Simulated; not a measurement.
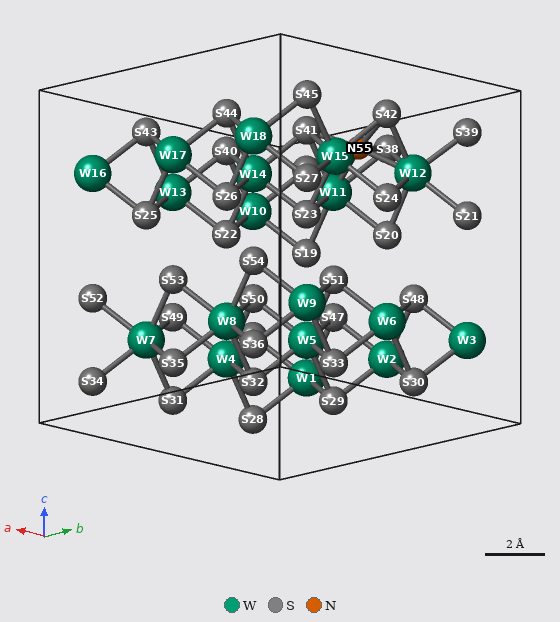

**Figure 1.** The starting structure (ball-and-stick view of the cell of the calculation, seen at an oblique angle; atoms are numbered from 1 in the order of the input). An atom can appear more than once, as a periodic image. Near neighbours in the periodic cell (some may lie outside the picture): W has 6 S at 2.37 to 2.47 Å; W has 1 N at 1.98 to 2.08 Å and 6 S at 2.32 to 2.52 Å; S has 3 W at 2.35 to 2.52 Å; S has 1 N at 1.89 to 1.95 Å and 3 W at 2.32 to 2.47 Å; N has 3 S at 1.89 to 1.95 Å and 3 W at 1.98 to 2.08 Å.

**Geometry relaxation of W₁₈S₃₆N (part 1 of 4)**

W₁₈S₃₆N (defect cell, 55 atoms in the cell), computed with DFT PBE, scalar-relativistic, plane waves, PAW, spin-polarised.

The structure derives from an entry of the Crystallography Open Database. Figures and captions count atoms from 1; the log counts them from 0 in places.

**The input**
```yaml
crystal:
  lattice:
    - [9.54, 0.0, 0.0]
    - [-4.77, 8.261882, 0.0]
    - [0.0, 0.0, 12.5]
  atoms:
    - { symbol: W, position: [0.111111, 0.222222, 0.25] }
    - { symbol: W, position: [0.111111, 0.555556, 0.25] }
    - { symbol: W, position: [0.111111, 0.888889, 0.25] }
    - { symbol: W, position: [0.444444, 0.222222, 0.25] }
    - { symbol: W, position: [0.444444, 0.555556, 0.25] }
    - { symbol: W, position: [0.444444, 0.888889, 0.25] }
    - { symbol: W, position: [0.777778, 0.222222, 0.25] }
    - { symbol: W, position: [0.777778, 0.555556, 0.25] }
    - { symbol: W, position: [0.777778, 0.888889, 0.25] }
    - { symbol: W, position: [0.222222, 0.111111, 0.75] }
    - { symbol: W, position: [0.2228963524, 0.4450272949, 0.7510364823] }
    - { symbol: W, position: [0.2171212992, 0.7692072965, 0.7552829163] }
    - { symbol: W, position: [0.555556, 0.111111, 0.75] }
    - { symbol: W, position: [0.555556, 0.444444, 0.75] }
    - { symbol: W, position: [0.5442858612, 0.7735787512, 0.7492052848] }
    - { symbol: W, position: [0.888889, 0.111111, 0.75] }
    - { symbol: W, position: [0.888889, 0.444444, 0.75] }
    - { symbol: W, position: [0.888889, 0.777778, 0.75] }
    - { symbol: S, position: [0.111111, 0.222222, 0.625] }
    - { symbol: S, position: [0.1097216107, 0.5559450738, 0.6230386741] }
    - { symbol: S, position: [0.111111, 0.888889, 0.625] }
    - { symbol: S, position: [0.444444, 0.222222, 0.625] }
    - { symbol: S, position: [0.4454331565, 0.555197598, 0.6285707655] }
    - { symbol: S, position: [0.4454006133, 0.8907553029, 0.6219147253] }
    - { symbol: S, position: [0.777778, 0.222222, 0.625] }
    - { symbol: S, position: [0.777778, 0.555556, 0.625] }
    - { symbol: S, position: [0.777778, 0.888889, 0.625] }
    - { symbol: S, position: [0.222222, 0.111111, 0.125] }
    - { symbol: S, position: [0.222222, 0.444444, 0.125] }
    - { symbol: S, position: [0.222222, 0.777778, 0.125] }
    - { symbol: S, position: [0.555556, 0.111111, 0.125] }
    - { symbol: S, position: [0.555556, 0.444444, 0.125] }
    - { symbol: S, position: [0.555556, 0.777778, 0.125] }
    - { symbol: S, position: [0.888889, 0.111111, 0.125] }
    - { symbol: S, position: [0.888889, 0.444444, 0.125] }
    - { symbol: S, position: [0.888889, 0.777778, 0.125] }
    - { symbol: S, position: [0.111111, 0.222222, 0.875] }
    - { symbol: S, position: [0.1139174613, 0.5618584582, 0.8799656763], spin: 0.5 }
    - { symbol: S, position: [0.111111, 0.888889, 0.875] }
    - { symbol: S, position: [0.444444, 0.222222, 0.875] }
    - { symbol: S, position: [0.4506096833, 0.5611584584, 0.878605613], spin: 0.5 }
    - { symbol: S, position: [0.4443390371, 0.8871407591, 0.8744888395], spin: 0.5 }
    - { symbol: S, position: [0.777778, 0.222222, 0.875] }
    - { symbol: S, position: [0.777778, 0.555556, 0.875] }
    - { symbol: S, position: [0.777778, 0.888889, 0.875] }
    - { symbol: S, position: [0.222222, 0.111111, 0.375] }
    - { symbol: S, position: [0.222222, 0.444444, 0.375] }
    - { symbol: S, position: [0.222222, 0.777778, 0.375] }
    - { symbol: S, position: [0.555556, 0.111111, 0.375] }
    - { symbol: S, position: [0.555556, 0.444444, 0.375] }
    - { symbol: S, position: [0.555556, 0.777778, 0.375] }
    - { symbol: S, position: [0.888889, 0.111111, 0.375] }
    - { symbol: S, position: [0.888889, 0.444444, 0.375] }
    - { symbol: S, position: [0.888889, 0.777778, 0.375] }
    - { symbol: "N", position: [0.3364350137, 0.6630170419, 0.8282908801], spin: 0.5 }
magnetization:
  spin_polarized: true
basis:
  ecutwfc: 420
  fft_grid_basis: typed
kpoints:
  mp_grid: { grid: [3, 3, 1] }
hamiltonian:
  xc: pbe
  pseudopotentials: { kind: paw }
scf:
  occupations: { method: gaussian, width: 0.05 }
output:
  forces: true
  stress: false
  eigenvalues: false
  bader: false
  write_density: false
  volumetric_format: npy
  populations: true
relax:
  adjacent_minimum: "off"
  max_steps: 30
  f_tol: 0.05
```

Run on 8 threads of Arm Neoverse V2, 24 GiB of memory available, shared host.

Launched with:
```bash
dft run input.yaml --threads 8 --pin off --max-ram 16384MiB --backend cpu --events-out ev --progress --plain --runs-dir out
```

**Log**
```
settings of this run that can trade accuracy for cost: output.eigenvalues: false. Do not mix this run's numbers with those of runs without the same settings; the input reference describes each key
Engine: dft, aarch64-unknown-linux-gnu
Pseudopotentials: kind: paw
Pseudopotential: W, paw, valence charge 14, recommended cutoff 420 eV (normal), W.paw
Pseudopotential: S, paw, valence charge 6, recommended cutoff 420 eV (normal), S.paw
Pseudopotential: N, paw, valence charge 5, recommended cutoff 420 eV (normal), N.paw
Functional definition: PBE
  parameter kappa = 0.804
  parameter beta = 0.06672455060314922
  exchange = pbe_x(kappa = kappa, mu = beta*pi^2/3)
  correlation = pbe_c(beta = beta)
Crystal: 55 atoms, lattice volume = 985.229 Å³
Basis set: ecut = 420 eV, 19181 PW (Γ), exchange–correlation on 128×128×180 points (8 copies of the dense FFT grid, shifted against one another)
Bands: 293, of which v1, the nominal top of the filled ones, is band 237 counted from 1 (236 counted from 0)
Symmetry: 1 space group operations
Space group: P1 (ITA 1), of the structure as read, at distance tolerance 1.0e-4 Å
Magnetic group: BNS 1.1 (UNI 1), of the structure as read, at distance tolerance 1.0e-4 Å
k-points: 5 of 9 (time reversal used)
Non-local potential: W, projectors of the file, l = 0: 3, l = 1: 2, l = 2: 2, l = 3: 1
Non-local potential: S, projectors of the file, l = 0: 2, l = 1: 2, l = 2: 2
Non-local potential: N, projectors of the file, l = 0: 2, l = 1: 2, l = 2: 1
PAW form: soft (Blöchl's): semilocal exchange-correlation on the pseudo side does not see the compensation charge
PAW one-centre angular grid: W, 590 points (default); XC on 64 Gauss nodes
PAW one-centre angular grid: S, 110 points (default); XC on 64 Gauss nodes
PAW one-centre angular grid: N, 110 points (default); XC on 64 Gauss nodes
Starting moments: Σ|m| = 2 μB on 4 of 55 sites
Initial wavefunctions: pseudopotential atomic-orbital guess
Functional: x = pbe(κ = 0.804, μ = 0.2195149727645171), c = pbe(β = 0.06672455060314922)
SCF iter   1: F=—  HF=-219822.360246 eV  |F-HF|=—  |Δ(HF+E_count)|=         —  Δρ=2.42e-2 (↑2.42e-2 ↓2.37e-2)  dr2=3.35e1  dr2_m=1.09e-1  M=0.622 μB ∫|m|=0.896 μB  β_m=0.30  ethr=3.10e-3  ⟨swp⟩=6.5  Hψ=12321  notcnv=0
Mixer restart at iter 1: flushing history
preconditioner: auto → Kerker (q_TF=auto, 2.414 Å⁻¹)  [metal: Δε(μ)=0.042 eV  Ē_g=8.725 eV  σ=0.050 eV  W_gap=0.40  n_scr=236 (ndim 8)  ℏωp=21.5 eV  f_vac=0.005  D(μ)=13.16/eV (n_scr^D=60)]
spin=Collinear: Kerker preconditioning applied to the charge; magnetization (m = ρ↑ − ρ↓) channel mixes plain (no charge-response kernel on spin).
SCF iter   2: F=—  HF=-219819.873036 eV  |F-HF|=—  |Δ(HF+E_count)|=    2.49e0  Δρ=1.68e-2 (↑1.68e-2 ↓1.67e-2)  dr2=1.52e1  dr2_m=6.18e-2  M=0.769 μB ∫|m|=0.923 μB  β_m=0.58  ethr=3.10e-3  ⟨swp⟩=2.0  Hψ=3441  notcnv=0  defer=484
preconditioner: auto → Resta (q_TF=auto, 2.414 Å⁻¹)  ε∞=7.2  [insulator: Δε(μ)=0.072 eV  Ē_g=8.590 eV  σ=0.050 eV  W_gap=0.59  n_scr=236 (ndim 8)  ℏωp=21.5 eV  f_vac=0.004  D(μ)=6.67/eV (n_scr^D=22)  ε∞_Penn≈7.2]
spin=Collinear: Resta preconditioning applied to the charge; magnetization (m = ρ↑ − ρ↓) channel mixes plain (no charge-response kernel on spin).
SCF iter   3: F=—  HF=-219819.716626 eV  |F-HF|=—  |Δ(HF+E_count)|=   1.56e-1  Δρ=5.23e-3 (↑5.09e-3 ↓5.23e-3)  dr2=2.17e0  dr2_m=1.03e-2  M=0.868 μB ∫|m|=0.944 μB  β_m=0.64  ethr=3.10e-3  ⟨swp⟩=2.1  Hψ=4658  notcnv=0  defer=484
SCF iter   4: F=—  HF=-219819.671394 eV  |F-HF|=—  |Δ(HF+E_count)|=   4.52e-2  Δρ=2.28e-3 (↑2.28e-3 ↓2.22e-3)  dr2=3.68e-1  dr2_m=2.20e-3  M=0.920 μB ∫|m|=0.985 μB  β_m=0.68  ethr=4.59e-4  ⟨swp⟩=2.4  Hψ=4210  notcnv=0  defer=512
SCF iter   5: F=—  HF=-219819.673597 eV  |F-HF|=—  |Δ(HF+E_count)|=   2.20e-3  Δρ=1.26e-3 (↑1.18e-3 ↓1.26e-3)  dr2=2.00e-1  dr2_m=3.35e-4  M=0.919 μB ∫|m|=0.988 μB  β_m=0.71  ethr=7.78e-5  ⟨swp⟩=2.0  Hψ=4258  notcnv=0  defer=512
SCF iter   6: F=—  HF=-219819.674152 eV  |F-HF|=—  |Δ(HF+E_count)|=         —  Δρ=6.45e-4 (↑6.45e-4 ↓6.41e-4)  dr2=5.60e-2  dr2_m=1.47e-4  M=0.930 μB ∫|m|=1.003 μB  β_m=0.71  ethr=4.23e-5  ⟨swp⟩=2.0  Hψ=3315  notcnv=0  defer=512
SCF iter   7: F=—  HF=-219819.675624 eV  |F-HF|=—  |Δ(HF+E_count)|=   1.47e-3  Δρ=2.91e-4 (↑2.91e-4 ↓2.91e-4)  dr2=1.04e-2  dr2_m=2.65e-5  M=0.933 μB ∫|m|=1.009 μB  β_m=0.77  ethr=1.18e-5  ⟨swp⟩=2.0  Hψ=4205  notcnv=0  defer=512
SCF iter   8: F=—  HF=-219819.676871 eV  |F-HF|=—  |Δ(HF+E_count)|=   1.25e-3  Δρ=1.75e-4 (↑1.73e-4 ↓1.75e-4)  dr2=4.34e-3  dr2_m=5.93e-6  M=0.938 μB ∫|m|=1.017 μB  β_m=0.73  ethr=2.21e-6  ⟨swp⟩=2.0  Hψ=3905  notcnv=0  defer=512
SCF iter   9: F=—  HF=-219819.677124 eV  |F-HF|=—  |Δ(HF+E_count)|=   2.54e-4  Δρ=7.18e-5 (↑7.18e-5 ↓7.16e-5)  dr2=5.05e-4  dr2_m=2.72e-7  M=0.939 μB ∫|m|=1.020 μB  β_m=0.66  ethr=9.16e-7  ⟨swp⟩=2.0  Hψ=4205  notcnv=0  defer=512
SCF iter  10: F=—  HF=-219819.677132 eV  |F-HF|=—  |Δ(HF+E_count)|=   7.70e-6  Δρ=2.86e-5 (↑2.79e-5 ↓2.86e-5)  dr2=5.11e-5  dr2_m=3.57e-7  M=0.940 μB ∫|m|=1.021 μB  β_m=0.78  ethr=1.07e-7  ⟨swp⟩=2.0  Hψ=4620  notcnv=0  defer=512
SCF iter  11: F=-219819.677142 eV  HF=-219819.677161 eV  |F-HF|=1.93e-5  |Δ(HF+E_count)|=   2.94e-5  Δρ=1.92e-5 (↑1.92e-5 ↓1.68e-5)  dr2=2.74e-5  dr2_m=8.22e-8  M=0.940 μB ∫|m|=1.021 μB  ethr=1.08e-8  ⟨swp⟩=2.0  Hψ=8502  notcnv=0
SCF 1 converged in 11 iterations: F = -219819.677142 eV  dr2 = 2.74e-5
  greatest PAW one-centre occupation: 1.000 electrons in one spin orbital (limit 2), on the W atom at site 15 (counted from 0), in its partial waves of l = 0
relax step   1: F+E_penalty+E_count = -219819.67714207 eV  Δ(F+E_penalty+E_count) = +0.000e0 eV  max|allowed force component| = 4.945e0 eV/Å  Δτ_max = 0.0000 Å  (11 SCF iters, dr2 threshold 6.25e-5 eV, accepted)
Initial density: handed on by an earlier stage of this run
Starting moments: Σ|m| = 2 μB on 4 of 55 sites; this step starts from the density that it was given
Initial wavefunctions: those handed on with the density
iter 1 solved again at ethr=7.15e-5 eV; its pass at ethr=3.10e-3 eV (dr2=3.38e-1 eV) is discarded
SCF iter   1: F=—  HF=-219821.886234 eV  |F-HF|=—  |Δ(HF+E_count)|=         —  Δρ=3.62e-3 (↑3.32e-3 ↓3.62e-3)  dr2=3.39e-1  dr2_m=9.47e-3  M=0.971 μB ∫|m|=1.064 μB  β_m=0.30  ethr=7.15e-5  ⟨swp⟩=1.8  Hψ=10323  notcnv=0  defer=472
preconditioner: auto → Resta (q_TF=auto, 2.414 Å⁻¹)  ε∞=7.5  [insulator: Δε(μ)=0.107 eV  Ē_g=8.431 eV  σ=0.050 eV  W_gap=0.84  n_scr=236 (ndim 8)  ℏωp=21.5 eV  f_vac=0.020  D(μ)=1.68/eV (n_scr^D=2)  ε∞_Penn≈7.5]
spin=Collinear: Resta preconditioning applied to the charge; magnetization (m = ρ↑ − ρ↓) channel mixes plain (no charge-response kernel on spin).
SCF iter   2: F=—  HF=-219821.938111 eV  |F-HF|=—  |Δ(HF+E_count)|=   5.19e-2  Δρ=2.55e-3 (↑2.32e-3 ↓2.55e-3)  dr2=1.38e-1  dr2_m=5.45e-3  M=0.976 μB ∫|m|=1.067 μB  β_m=0.56  ethr=7.15e-5  ⟨swp⟩=2.0  Hψ=3455  notcnv=0  defer=480
SCF iter   3: F=—  HF=-219821.996830 eV  |F-HF|=—  |Δ(HF+E_count)|=   5.87e-2  Δρ=8.75e-4 (↑7.53e-4 ↓8.75e-4)  dr2=3.22e-2  dr2_m=6.32e-4  M=0.981 μB ∫|m|=1.075 μB  β_m=0.56  ethr=2.91e-5  ⟨swp⟩=2.0  Hψ=4587  notcnv=0  defer=500
SCF iter   4: F=—  HF=-219821.999509 eV  |F-HF|=—  |Δ(HF+E_count)|=   2.68e-3  Δρ=2.37e-4 (↑2.37e-4 ↓2.22e-4)  dr2=1.71e-3  dr2_m=1.04e-4  M=0.985 μB ∫|m|=1.084 μB  β_m=0.73  ethr=6.80e-6  ⟨swp⟩=2.0  Hψ=4575  notcnv=0  defer=506
SCF iter   5: F=—  HF=-219822.000043 eV  |F-HF|=—  |Δ(HF+E_count)|=   5.33e-4  Δρ=1.07e-4 (↑9.25e-5 ↓1.07e-4)  dr2=7.70e-4  dr2_m=1.36e-5  M=0.987 μB ∫|m|=1.091 μB  β_m=0.74  ethr=3.63e-7  ⟨swp⟩=2.0  Hψ=4978  notcnv=0  defer=507
SCF iter   6: F=—  HF=-219822.000140 eV  |F-HF|=—  |Δ(HF+E_count)|=   9.75e-5  Δρ=4.86e-5 (↑4.86e-5 ↓3.90e-5)  dr2=1.82e-4  dr2_m=2.17e-6  M=0.988 μB ∫|m|=1.094 μB  β_m=0.74  ethr=1.63e-7  ⟨swp⟩=2.0  Hψ=4576  notcnv=0  defer=507
SCF iter   7: F=-219822.000136 eV  HF=-219822.000144 eV  |F-HF|=7.91e-6  |Δ(HF+E_count)|=   3.44e-6  Δρ=1.88e-5 (↑1.72e-5 ↓1.88e-5)  dr2=2.77e-5  dr2_m=2.71e-7  M=0.988 μB ∫|m|=1.096 μB  ethr=2.11e-8  ⟨swp⟩=2.0  Hψ=8711  notcnv=0
SCF 2 converged in 7 iterations: F = -219822.000136 eV  dr2 = 2.77e-5
[... from here on the iterations of each SCF are left out, up to the last one ...]
relax step   2: F+E_penalty+E_count = -219822.00013582 eV  Δ(F+E_penalty+E_count) = -2.323e0 eV  max|allowed force component| = 2.606e0 eV/Å  Δτ_max = 0.1947 Å  (7 SCF iters, dr2 threshold 1.00e-4 eV, accepted)
preconditioner: auto → Resta (q_TF=auto, 2.414 Å⁻¹)  ε∞=7.5  [insulator: Δε(μ)=0.117 eV  Ē_g=8.415 eV  σ=0.050 eV  W_gap=0.89  n_scr=236 (ndim 8)  ℏωp=21.5 eV  f_vac=0.020  D(μ)=1.05/eV (n_scr^D=0)  ε∞_Penn≈7.5]
spin=Collinear: Resta preconditioning applied to the charge; magnetization (m = ρ↑ − ρ↓) channel mixes plain (no charge-response kernel on spin).
SCF 3 converged in 8 iterations: F = -219823.131658 eV  dr2 = 6.21e-6
relax step   3: F+E_penalty+E_count = -219823.13165825 eV  Δ(F+E_penalty+E_count) = -1.132e0 eV  max|allowed force component| = 3.569e0 eV/Å  Δτ_max = 0.2000 Å  (8 SCF iters, dr2 threshold 1.00e-4 eV, accepted)
preconditioner: auto → Resta (q_TF=auto, 2.414 Å⁻¹)  ε∞=7.5  [insulator: Δε(μ)=0.428 eV  Ē_g=8.410 eV  σ=0.050 eV  W_gap=1.00  n_scr=236 (ndim 8)  ℏωp=21.5 eV  f_vac=0.020  D(μ)=0.00/eV (n_scr^D=0)  ε∞_Penn≈7.5]
spin=Collinear: Resta preconditioning applied to the charge; magnetization (m = ρ↑ − ρ↓) channel mixes plain (no charge-response kernel on spin).
SCF 4 converged in 7 iterations: F = -219823.927681 eV  dr2 = 1.18e-5
relax step   4: F+E_penalty+E_count = -219823.92768134 eV  Δ(F+E_penalty+E_count) = -7.960e-1 eV  max|allowed force component| = 2.728e0 eV/Å  Δτ_max = 0.1953 Å  (7 SCF iters, dr2 threshold 1.00e-4 eV, accepted)
preconditioner: auto → Resta (q_TF=auto, 2.414 Å⁻¹)  ε∞=7.5  [insulator: Δε(μ)=0.643 eV  Ē_g=8.407 eV  σ=0.050 eV  W_gap=1.00  n_scr=236 (ndim 8)  ℏωp=21.5 eV  f_vac=0.019  D(μ)=0.00/eV (n_scr^D=0)  ε∞_Penn≈7.5]
spin=Collinear: Resta preconditioning applied to the charge; magnetization (m = ρ↑ − ρ↓) channel mixes plain (no charge-response kernel on spin).
SCF 5 converged in 7 iterations: F = -219824.500601 eV  dr2 = 2.58e-5
relax step   5: F+E_penalty+E_count = -219824.50060142 eV  Δ(F+E_penalty+E_count) = -5.729e-1 eV  max|allowed force component| = 1.161e0 eV/Å  Δτ_max = 0.1950 Å  (7 SCF iters, dr2 threshold 1.00e-4 eV, accepted)
preconditioner: auto → Resta (q_TF=auto, 2.414 Å⁻¹)  ε∞=7.5  [insulator: Δε(μ)=0.653 eV  Ē_g=8.407 eV  σ=0.050 eV  W_gap=1.00  n_scr=236 (ndim 8)  ℏωp=21.5 eV  f_vac=0.019  D(μ)=0.00/eV (n_scr^D=0)  ε∞_Penn≈7.5]
spin=Collinear: Resta preconditioning applied to the charge; magnetization (m = ρ↑ − ρ↓) channel mixes plain (no charge-response kernel on spin).
SCF 6 converged in 6 iterations: F = -219824.869179 eV  dr2 = 2.87e-5
relax step   6: F+E_penalty+E_count = -219824.86917935 eV  Δ(F+E_penalty+E_count) = -3.686e-1 eV  max|allowed force component| = 3.091e-1 eV/Å  Δτ_max = 0.2000 Å  (6 SCF iters, dr2 threshold 1.00e-4 eV, accepted)
preconditioner: auto → Resta (q_TF=auto, 2.414 Å⁻¹)  ε∞=7.5  [insulator: Δε(μ)=0.647 eV  Ē_g=8.409 eV  σ=0.050 eV  W_gap=1.00  n_scr=236 (ndim 8)  ℏωp=21.5 eV  f_vac=0.019  D(μ)=0.00/eV (n_scr^D=0)  ε∞_Penn≈7.5]
spin=Collinear: Resta preconditioning applied to the charge; magnetization (m = ρ↑ − ρ↓) channel mixes plain (no charge-response kernel on spin).
SCF 7 converged in 7 iterations: F = -219824.937133 eV  dr2 = 4.15e-6
relax step   7: F+E_penalty+E_count = -219824.93713324 eV  Δ(F+E_penalty+E_count) = -6.795e-2 eV  max|allowed force component| = 3.827e-2 eV/Å  Δτ_max = 0.1415 Å  (7 SCF iters, dr2 threshold 6.77e-6 eV, accepted)
iter 1 solved again at ethr=7.65e-10 eV; its pass at ethr=3.10e-3 eV (dr2=3.62e-6 eV) is discarded
```

The run behind this (55 atoms in its input) took 7.9 min of wall time on 8 threads of Arm Neoverse V2. The machine was shared with other jobs. The program was a development build.
